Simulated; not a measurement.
## Run report: BaTiO$_{3}$, single-point calculation

- system: BaTiO$_{3}$ (5 atoms in the cell)
- method: DFT LDA+U, scalar-relativistic, plane waves, PAW, Ueff = 3 eV on Ti d, spin-polarised

The structure derives from an entry of the Crystallography Open Database. It belongs to a series of runs on one base structure; here: large parallel starting moments. Figures and captions count atoms from 1; the log counts them from 0 in places.

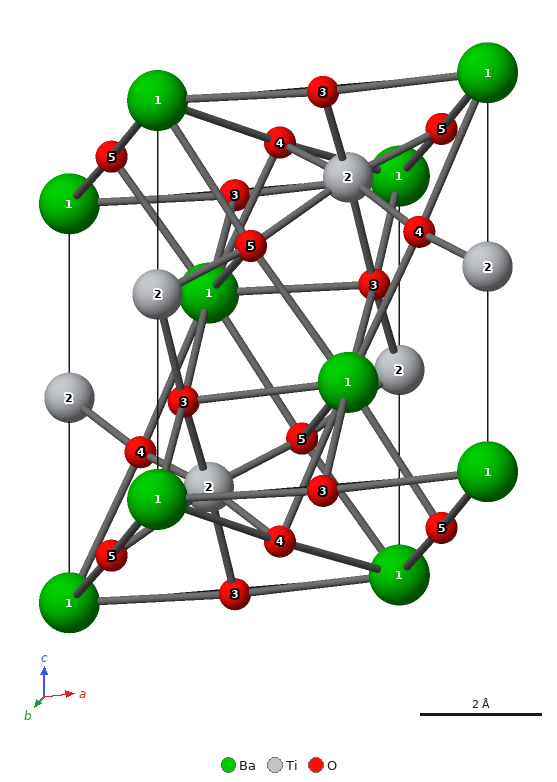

Figure 1. The input geometry (ball-and-stick view of the cell 3 times as large as that of the calculation, set on its symmetry axes, seen at an oblique angle; atoms are numbered from 1 in the order of the input).

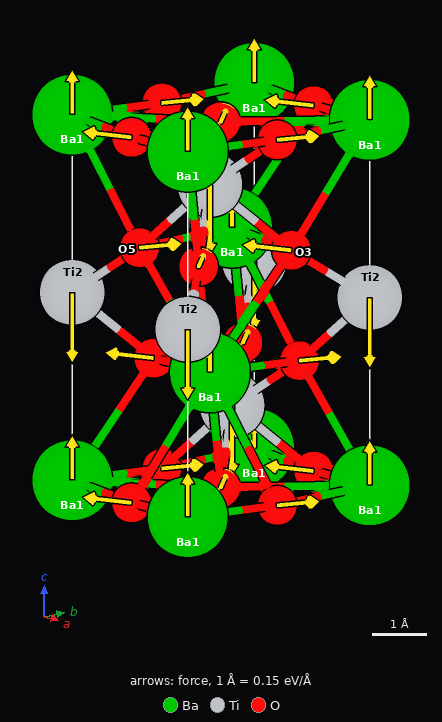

Figure 2. Forces on the atoms as yellow arrows (ball-and-stick view of the cell 3 times as large as that of the calculation, set on its symmetry axes, seen slightly off an axis; atoms are numbered from 1 in the order of the input). The largest act on Ti2 (0.21 eV/Å); all 3 O atoms (0.16 eV/Å); Ba1 (0.13 eV/Å). The geometry is not a stationary point of this energy.

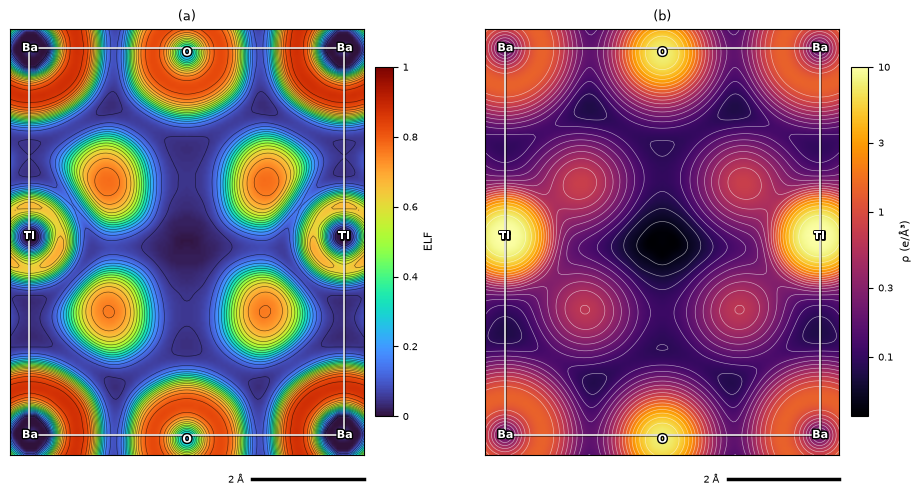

Figure 3. (a) ELF; (b) valence pseudo-density on the (010) plane of the conventional cell. Away from the nuclei the density in this plane falls to 0.04 e/Å³ at its lowest. The strong features right at Ba and Ti lie inside the PAW spheres (semicore, d or f shells) and say nothing about bonding. In a PAW calculation such maps are meaningful between the atoms, not at the nuclei.

These pictures come from the run below.

## The input
```yaml
crystal:
  lattice:
    - [2.8276681575, 1.6325549719, 2.317731608]
    - [-2.8276681575, 1.6325549719, 2.317731608]
    - [0.0, -3.2651099438, 2.317731608]
  atoms:
    - { symbol: Ba, position: [0.0, 0.0, 0.0] }
    - { symbol: Ti, position: [0.514, 0.514, 0.514], spin: 2.5 }
    - { symbol: O, position: [0.4916, 0.4916, 0.9815] }
    - { symbol: O, position: [0.4916, 0.9815, 0.4916] }
    - { symbol: O, position: [0.9815, 0.4916, 0.4916] }
basis:
  ecutwfc: 420
kpoints:
  mp_grid: { grid: [6, 6, 6] }
hamiltonian:
  xc: lda
  hubbard: { sites: [{ species: Ti, l: d, u_eff: 3.0 }] }
scf:
  occupations: { method: gaussian, width: 0.05 }
output:
  forces: true
  stress: true
  eigenvalues: true
  populations: true
  write_density: true
  write_potential: true
  elf: true
  volumetric_format: npy
magnetization:
  spin_polarized: true
```

Command:
```bash
dft run input.yaml --threads 1 --pin off --max-ram 2560MiB --backend cpu --events-out ev --progress --plain --runs-dir out
```

## Log
```
Warning: where an SCF of this run starts from atoms to list the orders of its open shells, Ti (site 1, from 0) starts with 2.00 μB on its 3d shell, in the place of the 2.50 μB that the deck gives it: its open shells can hold no more by Hund's first rule. To start from spheres of the given moment, type scf.initial_density.shell_occupations: []
Ba: projections on atomic orbitals take those of the free atom [Kr 4d10] 5s2 5p6 6s2, of charge +0.00 (hamiltonian.pseudopotentials.projection_atoms); the dataset's partial waves leave at most 9.7e-6 of an orbital's norm unspanned inside its sphere
Ti: projections on atomic orbitals take those of the free atom [Ne] 3s2 3p6 3d2 4s2, of charge +0.00 (hamiltonian.pseudopotentials.projection_atoms); the dataset's partial waves leave at most 4.1e-7 of an orbital's norm unspanned inside its sphere
O: projections on atomic orbitals take those of the free atom [He] 2s2 2p4, of charge +0.00 (hamiltonian.pseudopotentials.projection_atoms); the dataset's partial waves leave at most 1.9e-8 of an orbital's norm unspanned inside its sphere
Engine: dft, x86_64-unknown-linux-gnu
Pseudopotentials: kind: paw
Pseudopotential: Ba, paw, valence charge 10, recommended cutoff 420 eV (normal), Ba.paw
Pseudopotential: Ti, paw, valence charge 12, recommended cutoff 420 eV (normal), Ti.paw
Pseudopotential: O, paw, valence charge 6, recommended cutoff 420 eV (normal), O.paw
Functional definition: SPW92
  exchange = slater_x
  correlation = pw_c
Crystal: 5 atoms, lattice volume = 64.196 Å³
Basis set: ecut = 420 eV, 1237 PW (Γ)
Bands: 27, of which v1, the nominal top of the filled ones, is band 20 counted from 1 (19 counted from 0)
Symmetry: 6 space group operations
Space group: R3m (ITA 160), of the structure as read, at distance tolerance 4.0e-5 Å
Magnetic group: BNS 160.65 (UNI 1295), of the structure as read, at distance tolerance 4.0e-5 Å
k-points: 32 of 216 (time reversal used)
Non-local potential: Ba, projectors of the file, l = 0: 3, l = 1: 2, l = 2: 2, l = 3: 2
Non-local potential: Ti, projectors of the file, l = 0: 3, l = 1: 2, l = 2: 3, l = 3: 1
Non-local potential: O, projectors of the file, l = 0: 2, l = 1: 2, l = 2: 1
PAW form: soft (Blöchl's): semilocal exchange-correlation on the pseudo side does not see the compensation charge
PAW frozen core: Ba, regenerated for the run's functional, and the local potential with it (the file was generated under x = pbe(κ = 0.804, μ = 0.2195149727645171), c = pbe(β = 0.06672455060314922))
PAW frozen core: Ti, regenerated for the run's functional, and the local potential with it (the file was generated under x = pbe(κ = 0.804, μ = 0.2195149727645171), c = pbe(β = 0.06672455060314922))
PAW frozen core: O, regenerated for the run's functional, and the local potential with it (the file was generated under x = pbe(κ = 0.804, μ = 0.2195149727645171), c = pbe(β = 0.06672455060314922))
PAW one-centre angular grid: Ba, 194 points (default); XC on 64 Gauss nodes
PAW one-centre angular grid: Ti, 590 points (default); XC on 64 Gauss nodes
PAW one-centre angular grid: O, 110 points (default); XC on 64 Gauss nodes
Initial density: superposition of atomic densities (chi_scale 0.1, normalization cell, long waves kept (reshape's long-wave potential 0.00 eV rms))
Starting moments: Σ|m| = 2.5 μB on 1 of 5 sites
Initial wavefunctions: pseudopotential atomic-orbital guess
Functional: x = slater, c = lda
SCF iter   1: F=—  HF=-9900.865274 eV  |F-HF|=—  |Δ(HF+E_count)|=         —  Δρ=9.28e-2 (↑9.28e-2 ↓6.55e-2)  dr2=2.25e0  dr2_m=3.34e0  M=0.000 μB ∫|m|=0.835 μB  β_m=0.30  ethr=3.10e-3  ⟨swp⟩=8.8  Hψ=9886  notcnv=0
preconditioner: auto → Resta (q_TF=auto, 2.521 Å⁻¹)  ε∞=5.2  [insulator: Δε(μ)=1.987 eV  Ē_g=12.441 eV  σ=0.050 eV  W_gap=1.00  n_scr=18 (ndim 8)  ℏωp=25.4 eV  f_vac=0.000  D(μ)=0.00/eV (n_scr^D=0)  ε∞_Penn≈5.2]
spin=Collinear: Resta preconditioning applied to the charge; magnetization (m = ρ↑ − ρ↓) channel mixes plain (no charge-response kernel on spin).
SCF iter   2: F=—  HF=-9901.201386 eV  |F-HF|=—  |Δ(HF+E_count)|=   3.36e-1  Δρ=6.42e-2 (↑6.42e-2 ↓4.97e-2)  dr2=1.05e0  dr2_m=1.74e0  M=0.000 μB ∫|m|=0.729 μB  β_m=0.30  ethr=3.10e-3  ⟨swp⟩=2.6  Hψ=2885  notcnv=0  defer=135
SCF iter   3: F=—  HF=-9901.311018 eV  |F-HF|=—  |Δ(HF+E_count)|=   1.10e-1  Δρ=4.36e-2 (↑3.29e-2 ↓4.36e-2)  dr2=1.20e-1  dr2_m=8.46e-1  M=0.000 μB ∫|m|=0.714 μB  β_m=0.30  ethr=2.63e-3  ⟨swp⟩=3.9  Hψ=4299  notcnv=0  defer=160
SCF iter   4: F=—  HF=-9901.489061 eV  |F-HF|=—  |Δ(HF+E_count)|=   1.78e-1  Δρ=3.14e-2 (↑3.14e-2 ↓2.85e-2)  dr2=6.64e-2  dr2_m=5.18e-1  M=0.000 μB ∫|m|=0.534 μB  β_m=0.30  ethr=3.01e-4  ⟨swp⟩=3.3  Hψ=3497  notcnv=0  defer=164
SCF iter   5: F=—  HF=-9901.603896 eV  |F-HF|=—  |Δ(HF+E_count)|=   1.15e-1  Δρ=2.62e-2 (↑2.62e-2 ↓1.92e-2)  dr2=5.62e-2  dr2_m=3.00e-1  M=0.000 μB ∫|m|=0.431 μB  β_m=0.30  ethr=1.66e-4  ⟨swp⟩=2.6  Hψ=3023  notcnv=0  defer=164
SCF iter   6: F=—  HF=-9901.661186 eV  |F-HF|=—  |Δ(HF+E_count)|=   5.73e-2  Δρ=1.75e-2 (↑1.75e-2 ↓1.63e-2)  dr2=1.97e-3  dr2_m=1.67e-1  M=0.000 μB ∫|m|=0.367 μB  β_m=0.30  ethr=1.40e-4  ⟨swp⟩=2.9  Hψ=2849  notcnv=0  defer=166
SCF iter   7: F=—  HF=-9901.701834 eV  |F-HF|=—  |Δ(HF+E_count)|=   4.06e-2  Δρ=1.35e-2 (↑1.23e-2 ↓1.35e-2)  dr2=1.67e-3  dr2_m=9.77e-2  M=0.000 μB ∫|m|=0.306 μB  β_m=0.30  ethr=4.93e-6  ⟨swp⟩=2.4  Hψ=3261  notcnv=0  defer=163
Mixer restart at iter 7: flushing history
spin-set hold released at iteration 7 (site moments contracting): the magnetisation degrees of freedom join the quasi-Newton model from the next iteration; the mixer history was flushed
SCF iter   8: F=—  HF=-9901.726114 eV  |F-HF|=—  |Δ(HF+E_count)|=   2.43e-2  Δρ=1.01e-2 (↑1.00e-2 ↓1.01e-2)  dr2=9.82e-5  dr2_m=5.96e-2  M=0.000 μB ∫|m|=0.250 μB  β_m=0.65  ethr=4.18e-6  ⟨swp⟩=2.0  Hψ=2563  notcnv=0  defer=162
SCF iter   9: F=—  HF=-9901.769261 eV  |F-HF|=—  |Δ(HF+E_count)|=   4.31e-2  Δρ=4.01e-3 (↑1.15e-3 ↓4.01e-3)  dr2=1.54e-2  dr2_m=1.52e-3  M=0.000 μB ∫|m|=0.052 μB  β_m=0.55  ethr=2.46e-7  ⟨swp⟩=3.5  Hψ=4170  notcnv=0  defer=164
SCF iter  10: F=—  HF=-9901.767018 eV  |F-HF|=—  |Δ(HF+E_count)|=   2.24e-3  Δρ=1.41e-3 (↑1.41e-3 ↓1.09e-3)  dr2=9.66e-5  dr2_m=9.09e-4  M=0.000 μB ∫|m|=0.033 μB  β_m=0.78  ethr=2.46e-7  ⟨swp⟩=3.1  Hψ=4166  notcnv=0  defer=164
SCF iter  11: F=—  HF=-9901.767502 eV  |F-HF|=—  |Δ(HF+E_count)|=   4.83e-4  Δρ=3.00e-4 (↑2.61e-4 ↓3.00e-4)  dr2=1.86e-5  dr2_m=4.19e-5  M=0.000 μB ∫|m|=0.008 μB  β_m=0.89  ethr=2.42e-7  ⟨swp⟩=2.2  Hψ=2708  notcnv=0  defer=164
SCF iter  12: F=—  HF=-9901.767525 eV  |F-HF|=—  |Δ(HF+E_count)|=   2.38e-5  Δρ=7.80e-5 (↑7.80e-5 ↓4.16e-5)  dr2=5.16e-6  dr2_m=2.98e-7  M=0.000 μB ∫|m|=0.001 μB  β_m=0.76  ethr=4.66e-8  ⟨swp⟩=2.3  Hψ=2836  notcnv=0  defer=164
iter 13 did not close the SCF: its close was put off for a magnetic moment that had not settled (scf_convergence_deferred on its scf_iter line)
SCF iter  13: F=-9901.767524 eV  HF=-9901.767524 eV  |F-HF|=2.01e-8  |Δ(HF+E_count)|=   1.87e-6  Δρ=6.97e-6 (↑6.72e-6 ↓6.97e-6)  dr2=8.56e-9  dr2_m=2.51e-8  M=0.000 μB ∫|m|=0.000 μB  β_m=0.88  ethr=2.50e-10  ⟨swp⟩=15.5  Hψ=15565  notcnv=0
iter 14 did not close the SCF: its close was put off for a magnetic moment that had not settled (scf_convergence_deferred on its scf_iter line)
SCF iter  14: F=-9901.767524 eV  HF=-9901.767524 eV  |F-HF|=5.40e-10  |Δ(HF+E_count)|=   2.90e-8  Δρ=9.03e-7 (↑9.03e-7 ↓5.38e-7)  dr2=7.30e-10  dr2_m=1.79e-10  M=0.000 μB ∫|m|=0.000 μB  β_m=0.92  ethr=2.14e-11  ⟨swp⟩=5.1  Hψ=9664  notcnv=0
SCF iter  15: F=-9901.767524 eV  HF=-9901.767524 eV  |F-HF|=2.73e-11  |Δ(HF+E_count)|=  4.00e-11  Δρ=1.36e-7 (↑1.15e-7 ↓1.36e-7)  dr2=3.90e-11  dr2_m=1.51e-12  M=0.000 μB ∫|m|=0.000 μB  ethr=1.82e-12  ⟨swp⟩=4.6  Hψ=8741  notcnv=0
SCF 1 converged in 15 iterations: F = -9901.767524 eV  dr2 = 3.90e-11
  greatest PAW one-centre occupation: 0.999 electrons in one spin orbital (limit 2), on the Ti atom at site 1 (counted from 0), in its partial waves of l = 0
Symmetry: 1 space group operations
k-points: 112 of 216 (time reversal used)
Starting moments: Σ|m| = 3 μB on 1 of 5 sites
SCF iter   1: F=—  HF=-9901.193355 eV  |F-HF|=—  |Δ(HF+E_count)|=         —  Δρ=6.58e-2 (↑6.58e-2 ↓3.95e-2)  dr2=2.21e0  dr2_m=1.28e0  M=0.000 μB ∫|m|=0.814 μB  β_m=0.30  ethr=3.10e-3  ⟨swp⟩=8.8  Hψ=34600  notcnv=0
preconditioner: auto → Resta (q_TF=auto, 2.521 Å⁻¹)  ε∞=5.2  [insulator: Δε(μ)=2.005 eV  Ē_g=12.416 eV  σ=0.050 eV  W_gap=1.00  n_scr=18 (ndim 8)  ℏωp=25.4 eV  f_vac=0.000  D(μ)=0.00/eV (n_scr^D=0)  ε∞_Penn≈5.2]
spin=Collinear: Resta preconditioning applied to the charge; magnetization (m = ρ↑ − ρ↓) channel mixes plain (no charge-response kernel on spin).
SCF iter   2: F=—  HF=-9901.380337 eV  |F-HF|=—  |Δ(HF+E_count)|=   1.87e-1  Δρ=4.53e-2 (↑4.53e-2 ↓3.04e-2)  dr2=1.05e0  dr2_m=6.78e-1  M=0.000 μB ∫|m|=0.701 μB  β_m=0.65  ethr=3.10e-3  ⟨swp⟩=2.4  Hψ=9160  notcnv=0  defer=490
SCF iter   3: F=—  HF=-9901.744451 eV  |F-HF|=—  |Δ(HF+E_count)|=   3.64e-1  Δρ=9.34e-3 (↑5.91e-3 ↓9.34e-3)  dr2=2.47e-2  dr2_m=2.98e-2  M=0.000 μB ∫|m|=0.241 μB  β_m=0.82  ethr=2.63e-3  ⟨swp⟩=3.4  Hψ=14961  notcnv=0  defer=627
SCF iter   4: F=—  HF=-9901.773423 eV  |F-HF|=—  |Δ(HF+E_count)|=   2.90e-2  Δρ=6.42e-3 (↑6.42e-3 ↓2.07e-3)  dr2=4.11e-2  dr2_m=3.01e-3  M=0.000 μB ∫|m|=0.065 μB  β_m=0.77  ethr=6.18e-5  ⟨swp⟩=2.6  Hψ=11481  notcnv=0  defer=636
SCF iter   5: F=—  HF=-9901.768728 eV  |F-HF|=—  |Δ(HF+E_count)|=   4.69e-3  Δρ=3.43e-3 (↑9.21e-4 ↓3.43e-3)  dr2=1.08e-2  dr2_m=1.28e-3  M=0.000 μB ∫|m|=0.040 μB  β_m=0.74  ethr=6.18e-5  ⟨swp⟩=2.2  Hψ=10059  notcnv=0  defer=636
an SCF from ferromagnetic starting moments (0.00, 3.00, 0.00, 0.00, 0.00 Bohr magnetons, atom by atom) was given up at its iteration 5, no further under the state that the run had reached than its residuals left open, since its moments had collapsed: that state stands; the SCF set out from the atoms and, under a Hubbard term, can stand on another filling of the shells than the run's state, so that by this SCF it is not known whether that order lies lower
WARN: the starting moments were not kept: the SCF closed with an absolute magnetisation of 7.0e-7 μB, where they sum to 2.5 μB in size (1 site). That is at most 0.1 of that sum. Measured as dr2_m measures the in/out step, that magnetisation stands 1.5e-13 eV from none, at or under the dr2_threshold of 1.0e-7 eV: it is no larger than a step whose dr2_m would equal this threshold. The system may hold no moment; this SCF shows only that its start led to no more than that. To try another start: raise the starting moments (crystal.atoms[].spin, magnetization.per_species, magnetization.initial_magnetization, or on a non-collinear deck that types none of these the spinor_matrix: blocks that start its atoms; where the total moment is fixed, keep their sum and leave initial_magnetization as it is; typed ones take the place of any that the run laid by itself, positive ones on a crystal's lanthanoids without a Hubbard term where scf.initial_density.shell_occupations: [] is typed) or, if the notice of its spin-set hold's release reads "site moments contracting" or "site moments show no strong build", lengthen the hold (scf.mixing.spin_hold: { on: { confirm: 4 } }). Each may lead to a state that holds a moment. A second SCF, from the converged charge density, with the starting moments and any scf.initial_density.shell_occupations laid on it anew, would have followed, and was not run: the deck does not ask for one (magnetization.retry_lost_moments is false, the default). To let it run, set magnetization.retry_lost_moments: true and run the deck again, where that key's refused combinations let it; where memory then withholds it, that run's warning says so.
SCF converged after 15 iterations
Magnetization: 0.0000 μB (20.0000 up, 20.0000 down)
Absolute magnetization: 0.0000 μB (∫|ρ↑−ρ↓|, with the PAW one-centre terms)
Spin contamination: 0.0000 ħ² per cell (⟨S²⟩ above its minimum at these occupations)
Per-site moments (μB) at R_I (Å): [(-1.1935957118904576e-8, 1.150077646703902), (-9.592661522265337e-8, 0.7737503776574036), (1.0096241596201943e-7, 0.7737503776574036), (1.0096241600649567e-7, 0.7737503776574038), (1.0096241589468922e-7, 0.7737503776574038)]
Free energy (F): -9901.767524 eV
Harris-Foulkes:  -9901.767524 eV  (|F-HF|=2.73e-11)
Internal energy: -9901.767524 eV  (E = F + TS)
E sigma→0 (E₀):  -9901.767524 eV
Fermi energy:    11.279703 eV
--- Per-component energies (eV) ---
  E_band       = -151.494907
  E_kinetic    = 966.407356
  E_local      = -2118.987953  (includes V_loc(G=0)·N_el)
  E_nonlocal   = 215.379040
  E_hartree    = 820.966215
  E_xc         = -485.320143
  E_vxc        = -542.725521  (∫ρ·V_xc dr)
  E_hubbard    = 2.624237  (on-site DFT+U / exact-exchange correction)
  E_vhub       = 1.796030  (the Hubbard potential's part of the band-sum identity)
  E_paw        = -6494.582674  (= ΣΔE_a)
  E_vpaw       = -315.303881  (= ΣTr[D̂ρ^β])
  E_aug_tail   = 0.007478  (compensation charges beyond the density's cutoff)
  E_ewald      = -2809.160310
  E_core_change = 0.899230  (= ΣΔE_core)
  E_smearing   = -0.000000  (= −TS)
  E_closure    = 0.000000  (closes the sum)
  Σ components = -9901.767524   (vs F -9901.767524, Δ=0.00e0)
--- Forces (eV/Å), atoms counted from 1 ---
  atom   1  Ba     0.00000000     0.00000000     0.13307716
  atom   2  Ti    -0.00000000     0.00000000    -0.20669590
  atom   3  O      0.00000000    -0.15487778     0.02456891
  atom   4  O     -0.13412809     0.07743889     0.02456891
  atom   5  O      0.13412809     0.07743889     0.02456891
  max |Σ_I F_I| component: 8.80e-5 eV/Å
--- Stress (GPa, compression-positive) ---
       -5.008573      -0.000000      -0.000000
       -0.000000      -5.008573      -0.000000
       -0.000000      -0.000000      -5.182251
  P = ⅓ Tr σ = -5.0665 GPa (-50.665 kbar)
--- Band table (eV; the first three rows and the last of 64) ---
  k-point 0 ↑: bands = ["-46.4183", "-22.9669", "-22.9669", "-22.9659", "-14.6277", "-6.5550", "-5.7682", "-5.7682", "0.2106", "0.2106", "0.2125", "7.6969", "7.6969", "7.7021", "8.6632", "8.6632", "8.8668", "9.5249", "9.6166", "9.6166", "12.5770", "12.5770", "12.7054", "14.3716", "14.3716", "15.0058", "15.0058"]
  k-point 1 ↑: bands = ["-46.4181", "-22.9785", "-22.9663", "-22.9657", "-14.5980", "-6.5758", "-5.7601", "-5.7581", "0.2556", "0.2573", "0.3272", "7.2442", "7.6171", "7.6298", "8.3970", "8.4379", "8.7032", "9.0741", "9.4905", "9.5249", "12.6195", "12.9266", "12.9490", "14.3824", "14.9841", "15.4882", "15.5189"]
  k-point 2 ↑: bands = ["-46.4174", "-23.0025", "-22.9653", "-22.9646", "-14.5372", "-6.6929", "-5.7436", "-5.6439", "0.3493", "0.3536", "0.5534", "6.4169", "7.3701", "7.3841", "8.0539", "8.1087", "8.4236", "8.5193", "9.2016", "9.2507", "12.6853", "13.5771", "13.6470", "14.3813", "15.7760", "16.4951", "16.7227"]
  k-point 31 ↓: bands = ["-46.4158", "-23.0089", "-23.0089", "-23.0077", "-14.3588", "-5.6255", "-5.6168", "-5.6168", "-0.5076", "-0.5076", "-0.5025", "5.4735", "6.3006", "6.3006", "7.7306", "7.7306", "7.7654", "9.9675", "9.9675", "9.9831", "14.4325", "14.5536", "14.5536", "16.5714", "16.5714", "16.7543", "18.0080"]
Occupation matrices written to [file]
--- Löwdin populations: 5 sites ---
  site symbol       q [e]    m [muB]
     0     Ba      8.2360    -0.0000
     1     Ti     10.7416    -0.0000
     2      O      6.8786     0.0000
     3      O      6.8786     0.0000
     4      O      6.8786     0.0000
  spilling = 0.009667 (of n_electrons = 40.000000)
```

## File populations.tsv
```
# site	symbol	l	j	q_up	q_dn
# orbitals = lowdin
# n_electrons = 40.000000
# spilling = 0.009667
# projection_atom_Ba: [Kr 4d10] 5s2 5p6 6s2
# projection_atom_Ti: [Ne] 3s2 3p6 3d2 4s2
# projection_atom_O: [He] 2s2 2p4
0	Ba	0_5S	-	0.963008	0.963008
0	Ba	0_6S	-	0.181753	0.181753
0	Ba	1_5P	-	2.973234	2.973234
1	Ti	0_3S	-	0.956006	0.956006
1	Ti	0_4S	-	0.258703	0.258703
1	Ti	1_3P	-	2.992348	2.992348
1	Ti	2_3D	-	1.163760	1.163760
2	O	0_2S	-	0.895429	0.895429
2	O	1_2P	-	2.543855	2.543855
3	O	0_2S	-	0.895429	0.895429
3	O	1_2P	-	2.543855	2.543855
4	O	0_2S	-	0.895429	0.895429
4	O	1_2P	-	2.543855	2.543855
```

## Key numbers

- outcome: converged
- space group (tolerance 0.01 Å): R3m (160)
- electrons treated: 40
- free energy: −9901.7675 eV
- Fermi energy: 11.280 eV
- gap on the k-point mesh: 2.59 eV
- net moment of the cell: 0.00 μB
- integrated absolute moment: 0.00 μB
- pressure: −5.07 GPa
- largest force (length of the vector): 0.207 eV/Å
- hardware: 1 thread of Oxide Virtual Turin-like (Zen 5), 32 GiB of memory available, shared host
- wall time: 54 s
- peak memory: 0.74 GiB

## Notes

The electronic state found may not be the lowest one. The program warns: some starting moments were not kept. The cell is under a tension of 5.1 GPa at this level, so it is not at its equilibrium volume.
